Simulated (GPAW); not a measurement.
**How PbSe (Clausthalite) absorbs and reflects light**

Aim: the dielectric function of PbSe (Clausthalite), and the optical constants that follow from it.

Calculated with GPAW 26.7.0; DFT, PBE, plane-wave PAW (GPAW data sets), scalar-relativistic, RPA, optical limit.

**1. The structure**

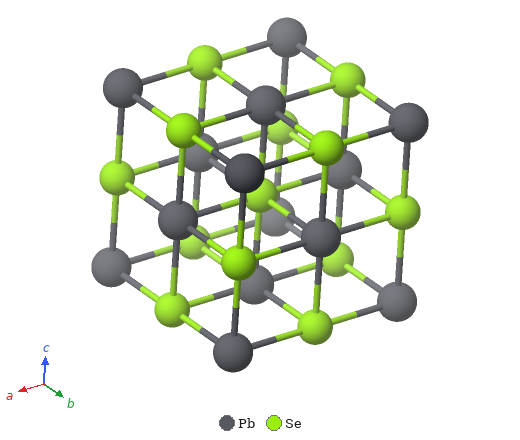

Start, viewed from a free direction; lead dark grey, selenium green. This picture shows the conventional cell, with its axes. Some periodic images of atoms are drawn too.

Coordinates:

```cif
data_structure
_symmetry_space_group_name_H-M 'Fm-3m'
_symmetry_Int_Tables_number 225
_cell_length_a 6.1213
_cell_length_b 6.1213
_cell_length_c 6.1213
_cell_angle_alpha 90.000
_cell_angle_beta 90.000
_cell_angle_gamma 90.000
_cell_volume 229.37
loop_
_atom_site_label
_atom_site_type_symbol
_atom_site_symmetry_multiplicity
_atom_site_Wyckoff_symbol
_atom_site_fract_x
_atom_site_fract_y
_atom_site_fract_z
_atom_site_occupancy
Pb1 Pb 4 a 0.00000 0.00000 0.00000 1
Se1 Se 4 b 0.50000 0.00000 0.00000 1
```

**2. Ground state**

The self-consistent density comes first; it also tells whether there is a gap, which decides the occupations and the need for a Drude term.

This step: DFT, PBE, plane-wave PAW (GPAW data sets), scalar-relativistic, ground state (GPAW 26.7.0).

gs.py reads:

```python
from ase import Atoms
from ase.dft.bandgap import bandgap
from gpaw import GPAW, PW, FermiDirac

atoms = Atoms(['Pb', 'Se'],
              cell=[[0.000000000000, 3.060650000000, 3.060650000000],
                    [3.060650000000, 0.000000000000, 3.060650000000],
                    [3.060650000000, 3.060650000000, 0.000000000000]],
              scaled_positions=[[0.000000000000, 0.000000000000, 0.000000000000],
                                [0.500000000000, 0.500000000000, 0.500000000000]],
              pbc=[True, True, True])
atoms.calc = GPAW(mode=PW(500), xc='PBE', kpts={'size': (6, 6, 6), 'gamma': True},
                  occupations=FermiDirac(0.05), maxiter=150, txt='gs.txt')
print('energy (eV)', atoms.get_potential_energy())
print('Fermi level (eV)', atoms.calc.get_fermi_level())
print('valence electrons', atoms.calc.get_number_of_electrons())
print('gap (eV)', bandgap(atoms.calc, output=None)[0])
print('direct gap (eV)', bandgap(atoms.calc, direct=True, output=None)[0])
atoms.calc.write('gs.gpw')
```

Started as:

```console
$ OMP_NUM_THREADS=1 python gs.py
```

Numbers of over 12 decimals in the logs are rounded to 6 here.

Output:

```text
__  _  _
 | _ |_)|_||  |
 |__||  | ||/\| - 26.7.0

Versions:
  Python: 3.12.14
  ASE:    3.29.0
  Numpy:  2.5.5
  Scipy:  1.18.1
  Libxc:  7.0.0

Input parameters:
  mode=PW(ecut=500.0),
  kpts=MonkhorstPack(size=(6, 6, 6), gamma=True),
  maxiter=150,
  occupations=Occupations(name='fermi-dirac', width=0.05, fixmagmom=False),
  xc=XC(name='PBE')

Diagonalizing LCAO Hamiltonian
Converting LCAO to pw mode

                Se

       Pb

Atoms  # Å, Bohr magnetons
|   | symbol |        x |        y |        z |    initial magnetic moments |
| 0 |     Pb | 0.000000 | 0.000000 | 0.000000 | ( 0.0000,  0.0000,  0.0000) |
| 1 |     Se | 3.060650 | 3.060650 | 3.060650 | ( 0.0000,  0.0000,  0.0000) |

Unit cell  # Å
| periodic |        x |        y |        z |  lengths |    angles |
|      yes | 0.000000 | 3.060650 | 3.060650 | 4.328413 | 60.000000 |
|      yes | 3.060650 | 0.000000 | 3.060650 | 4.328413 | 60.000000 |
|      yes | 3.060650 | 3.060650 | 0.000000 | 4.328413 | 60.000000 |

Number of symmetries: 48
Symmetry operations  # r_c * U_cc + t_c -> r_c
|    | kind |            matrix            |
|  0 |  σ   |  1, 0, 0,  1, 0,-1,  1,-1, 0 |
|  1 |  C2  |  1, 0, 0,  1,-1, 0,  1, 0,-1 |
|  2 |  E   |  1, 0, 0,  0, 1, 0,  0, 0, 1 |
|  3 |  σ   |  1, 0, 0,  0, 0, 1,  0, 1, 0 |
|  4 |  C4  |  1, 0,-1,  1, 0, 0,  1,-1, 0 |
|  5 |  S6  |  1, 0,-1,  1,-1, 0,  1, 0, 0 |
|  6 |  σ   |  1, 0,-1,  0, 1,-1,  0, 0,-1 |
|  7 |  C3  |  1, 0,-1,  0, 0,-1,  0, 1,-1 |
|  8 |  S6  |  1,-1, 0,  1, 0, 0,  1, 0,-1 |
|  9 |  C4  |  1,-1, 0,  1, 0,-1,  1, 0, 0 |
| 10 |  C3  |  1,-1, 0,  0,-1, 1,  0,-1, 0 |
| 11 |  σ   |  1,-1, 0,  0,-1, 0,  0,-1, 1 |
| 12 |  σ   |  0, 1, 0,  1, 0, 0,  0, 0, 1 |
| 13 |  C4  |  0, 1, 0,  0, 1,-1, -1, 1, 0 |
| 14 |  C3  |  0, 1, 0,  0, 0, 1,  1, 0, 0 |
| 15 |  S6  |  0, 1, 0, -1, 1, 0,  0, 1,-1 |
| 16 |  C2  |  0, 1,-1,  1, 0,-1,  0, 0,-1 |
| 17 |  σ   |  0, 1,-1,  0, 1, 0, -1, 1, 0 |
| 18 |  S4  |  0, 1,-1,  0, 0,-1,  1, 0,-1 |
| 19 |  C4  |  0, 1,-1, -1, 1, 0,  0, 1, 0 |
| 20 |  C3  |  0, 0, 1,  1, 0, 0,  0, 1, 0 |
| 21 |  σ   |  0, 0, 1,  0, 1, 0,  1, 0, 0 |
| 22 |  S6  |  0, 0, 1,  0,-1, 1, -1, 0, 1 |
| 23 |  C4  |  0, 0, 1, -1, 0, 1,  0,-1, 1 |
| 24 |  S4  |  0, 0,-1,  1, 0,-1,  0, 1,-1 |
| 25 |  C3  |  0, 0,-1,  0, 1,-1,  1, 0,-1 |
| 26 |  C2  |  0, 0,-1,  0,-1, 0, -1, 0, 0 |
| 27 |  S6  |  0, 0,-1, -1, 0, 0,  0,-1, 0 |
| 28 |  S4  |  0,-1, 1,  1,-1, 0,  0,-1, 0 |
| 29 |  C4  |  0,-1, 1,  0, 0, 1, -1, 0, 1 |
| 30 |  C2  |  0,-1, 1,  0,-1, 0,  1,-1, 0 |
| 31 |  σ   |  0,-1, 1, -1, 0, 1,  0, 0, 1 |
| 32 |  C3  |  0,-1, 0,  1,-1, 0,  0,-1, 1 |
| 33 |  S6  |  0,-1, 0,  0, 0,-1, -1, 0, 0 |
| 34 |  S4  |  0,-1, 0,  0,-1, 1,  1,-1, 0 |
| 35 |  C2  |  0,-1, 0, -1, 0, 0,  0, 0,-1 |
| 36 |  C2  | -1, 1, 0,  0, 1, 0,  0, 1,-1 |
| 37 |  S6  | -1, 1, 0,  0, 1,-1,  0, 1, 0 |
| 38 |  S4  | -1, 1, 0, -1, 0, 1, -1, 0, 0 |
| 39 |  C3  | -1, 1, 0, -1, 0, 0, -1, 0, 1 |
| 40 |  S6  | -1, 0, 1,  0, 0, 1,  0,-1, 1 |
| 41 |  C2  | -1, 0, 1,  0,-1, 1,  0, 0, 1 |
| 42 |  C3  | -1, 0, 1, -1, 1, 0, -1, 0, 0 |
| 43 |  S4  | -1, 0, 1, -1, 0, 0, -1, 1, 0 |
| 44 |  C2  | -1, 0, 0,  0, 0,-1,  0,-1, 0 |
| 45 |  i   | -1, 0, 0,  0,-1, 0,  0, 0,-1 |
| 46 |  σ   | -1, 0, 0, -1, 1, 0, -1, 0, 1 |
| 47 |  C2  | -1, 0, 0, -1, 0, 1, -1, 1, 0 |

BZ-sampling:
  Number of BZ points: 216
  Number of IBZ points: 16

  Monkhorst-Pack size: [6, 6, 6]
  Monkhorst-Pack shift: [0.083333, 0.083333, 0.083333]

K-points  # in reciprocal-cell coordinates
|     |                                coordinates |     weight |
|   0 | (  0.00000000,   0.00000000,   0.00000000) | 0.00462963 |
|   1 | (  0.16666667,   0.16666667,   0.00000000) | 0.02777778 |
|   2 | (  0.16666667,   0.16666667,   0.16666667) | 0.03703704 |
|   3 | (  0.33333333,   0.16666667,   0.16666667) | 0.05555556 |
|   4 | (  0.33333333,   0.33333333,  -0.33333333) | 0.05555556 |
|   5 | (  0.33333333,   0.33333333,   0.00000000) | 0.02777778 |
|   6 | (  0.33333333,   0.33333333,   0.16666667) | 0.11111111 |
|   7 | (  0.33333333,   0.33333333,   0.33333333) | 0.03703704 |
|   8 | (  0.50000000,   0.33333333,  -0.33333333) | 0.11111111 |
|   9 | (  0.50000000,   0.33333333,  -0.16666667) | 0.05555556 |
| ... |                                            |            |
|  15 | (  0.50000000,   0.50000000,   0.50000000) | 0.01851852 |

Plane wave coefficients: 1470
Cutoff: 500.0 eV

Spin-components: 1 (collinear spins)
Bands:           13
Projectors:      11
Spin-degeneracy: 2
Datatype:        complex128

Parallelization:
  kpt:    1
  domain: 1
  band:   1

Density:
  Valence electrons: 20.0
  Components: 1
  Grid points: [24 24 24]
  Charge: 0.0  # |e|

Potential:
  Grid points: [24 24 24]

species:
  Pb:
    name:    Lead
    id:
    Z:       82.0
    valence: 14
    core:    68
    charge:  0.0  # [|e|]
    compensation charges:
      type: gauss
      rc: 0.38  # [Å]
      lmax: 2
    cutoffs:
      filter: 2.36  # [Å]
      core: 2.43  # [Å]
    projectors
    | kind |    occ | energy [eV] | rcut [Å] |
    |   6s |  2.000 |     -11.969 |    1.259 |
    |   6p |  2.000 |      -3.506 |    1.275 |
    |   5d | 10.000 |     -21.211 |    1.217 |
    |    s |        |      15.243 |    1.259 |
    |    p |        |      23.705 |    1.275 |
    |    d |        |       6.001 |    1.217 |

    Using partial waves for Pb as LCAO basis

  Se:
    name:    Selenium
    id:
    Z:       34.0
    valence: 6
    core:    28
    charge:  0.0  # [|e|]
    compensation charges:
      type: gauss
      rc: 0.27  # [Å]
      lmax: 2
    cutoffs:
      filter: 1.77  # [Å]
      core: 2.67  # [Å]
    projectors
    | kind |    occ | energy [eV] | rcut [Å] |
    |   4s |  2.000 |     -17.277 |    0.847 |
    |   4p |  4.000 |      -6.512 |    1.005 |
    |    s |        |       9.935 |    0.847 |
    |    p |        |      20.699 |    1.005 |
    |    d |        |       0.000 |    0.847 |

    Using partial waves for Se as LCAO basis

Reference energy: -633377.995495  # eV

eigensolver:
  PPCG
  Converge bands: occupied
  niter=2

density mixing:
  MSR1-Mixer
  Pratt-step length: 0.05
  Maximum mixing coefficient: 0.75
  Old densities: 10
  SVD Regularization: 0.005
  Good broyden scale: 1.0
  Trust region scale: 1.0
  Backstep threshold: 4.0
  History deletion threshold: 6.0
  Fourier metric: weight=20.0, sigma=0.015

occupation numbers:
  Fermi-Dirac:
    width: 0.0500  # eV

poisson solver:
  ecut: 4000.0  # eV

xc functional:
  name: PBE with 2 nearest neighbor stencil

convergence criteria:
- Maximum [total energy] change in last 3 cyles: 0.0005 eV / valence electron
- Maximum integral of absolute [dens]ity change: 0.0001 electrons / valence electron
- Maximum integral of absolute [eigenst]ate change: 4e-08 eV^2 / valence electron
maximum number of iterations: 150

SCF iterations
|iter     |      energy | eigst |  dens |
|iter:   1||   -8.643599 | -0.09 |       |
|iter:   2||   -8.586563 | -1.85 | -1.23 |
|iter:   3||   -8.394723 | -1.59 | -1.28 |
|iter:   4||   -8.395534 | -3.46 | -1.85 |
|iter:   5||   -8.396303c| -4.26 | -2.27 |
|iter:   6||   -8.396351c| -5.26 | -3.16 |
|iter:   7||   -8.396356c| -6.50 | -3.68 |
|iter:   8||   -8.396356c| -7.45c| -4.33c|

Converged in 8 steps
SCF loop duration: 5.763 s (0.720 s/step)
Energy contributions relative to reference atoms: (reference = -633377.995495)

Energy contributions:
  Kinetic:          19.907246
  Coulomb:         -20.037620
  Zero:             -0.067894
  External:          0.000000
  Xc:               -8.197571
  Entropy:          -0.001035
  Spinorbit:         0.000000
  ----------------------------
  Free energy:      -8.396874
  Extrapolated:     -8.396356

dipole moment: (-25.873335, -25.873335, -25.873335)  # |e|*Ang

Fermi level: 6.261
Eigenvalues  # (at kpt = [0.000, 0.000, 0.000])
| band index |      eig [eV] | occ [0-2] |
|          0 |       -10.722 |     2.000 |
|        ... |               |           |
|          2 |       -10.720 |     2.000 |
|          3 |       -10.720 |     2.000 |
|          4 |       -10.720 |     2.000 |
|          5 |        -7.480 |     2.000 |
|          6 |        -0.129 |     2.000 |
|          7 |         4.213 |     2.000 |
|          8 |         4.213 |     2.000 |
|          9 |         4.213 |     2.000 |
|         10 |        10.792 |     0.000 |
|         11 |        10.792 |     0.000 |
|         12 |        10.792 |     0.000 |

Gap: 0.244 eV
Transition (v -> c):
  (s=0, k=15, n=9, [0.50, 0.50, 0.50]) -> (s=0, k=15, n=10, [0.50, 0.50, 0.50])
No difference between direct/indirect transitions

--- standard output ---
energy (eV) -8.396356
Fermi level (eV) 6.261444
valence electrons 20.0
gap (eV) 0.243829
direct gap (eV) 0.243829
```

Wall time 7.4 s (1 thread of Arm Neoverse V1, shared host); peak memory 0.14 GiB.

Numbers from this step:

| Property | Result |
| --- | --- |
| energy | -8.396 eV |
| Fermi energy | 6.261 eV |
| gap on the k-mesh | 0.2438 eV |
| direct gap on the mesh | 0.2438 eV |
| electrons | 20 |

There is a gap, 0.24 eV on this mesh (points off the mesh can give less), so no carriers' term is needed.

**3. Bands for the response**

At the fixed density, many empty bands are solved on the mesh of the response, since the spectrum sums over them.

This step: DFT, PBE, plane-wave PAW (GPAW data sets), scalar-relativistic, bands at fixed density (GPAW 26.7.0).

nscf.py reads:

```python
from ase.dft.bandgap import bandgap
from gpaw import GPAW, FermiDirac

calc = GPAW('gs.gpw').fixed_density(kpts={'size': (10, 10, 10), 'gamma': True}, nbands=45, convergence={'bands': 39},
                                    occupations=FermiDirac(0.001), txt='nscf.txt')
print('gap (eV)', bandgap(calc, output=None)[0])
print('direct gap (eV)', bandgap(calc, direct=True, output=None)[0])
print('top band over the Fermi level (eV)', min(calc.get_eigenvalues(kpt=k)[38] for k in range(len(calc.get_ibz_k_points()))) - calc.get_fermi_level())
calc.write('full.gpw', mode='all')
```

Started as:

```console
$ OMP_NUM_THREADS=1 python nscf.py
```

Output:

```text
Diagonalizing LCAO Hamiltonian
Converting LCAO to pw mode
convergence criteria:
- Maximum integral of absolute [eigenst]ate change: 4e-08 eV^2 / valence electron
maximum number of iterations: 150

SCF iterations
|iter     |      energy | eigst |  dens |
|iter:   1||             | +3.66 |       |
|iter:   2||             | +2.27 |       |
|iter:   3||             | +1.38 |       |
|iter:   4||             | +0.48 |       |
|iter:   5||             | -0.25 |       |
|iter:   6||             | -1.01 |       |
|iter:   7||             | -1.70 |       |
|iter:   8||             | -2.45 |       |
|iter:   9||             | -3.15 |       |
|iter:  10||             | -3.91 |       |
|iter:  11||             | -4.56 |       |
|iter:  12||             | -5.20 |       |
|iter:  13||             | -5.71 |       |
|iter:  14||             | -6.18 |       |
|iter:  15||             | -6.58 |       |
|iter:  16||             | -6.99 |       |
|iter:  17||             | -7.31 |       |
|iter:  18||             | -7.61c|       |
SCF steps: 18
  __  _  _
 | _ |_)|_||  |
 |__||  | ||/\| - 26.7.0

Versions:
  Python: 3.12.14
  ASE:    3.29.0
  Numpy:  2.5.5
  Scipy:  1.18.1
  Libxc:  7.0.0

Input parameters:
  mode=PW(ecut=500.0),
  convergence={'bands': 39},
  gpts=array([24, 24, 24]),
  kpts=MonkhorstPack(size=(10, 10, 10), gamma=True),
  maxiter=150,
  nbands=45,
  occupations=Occupations(name='fermi-dirac', width=0.001, fixmagmom=False),
  parallel={},
  xc=XC(name='PBE')

--- standard output ---
gap (eV) 0.243829
direct gap (eV) 0.243829
top band over the Fermi level (eV) 29.402686
```

Run time: 1.8 min. Hardware: 1 thread; peak memory 0.21 GiB.

[end of part 1 of 2]

[Machine, clock and banner lines and Python warnings are left out of the logs.]

[Logs are printed without paths, hosts, clocks, repeated set-up lines and the standing remarks that a program may print on its own settings, such as how far it seeks lower states.]

[Hosts, paths, dates, database ids (printed as entryN), source tags and the programs' standing remarks are cut or masked in the printed files.]
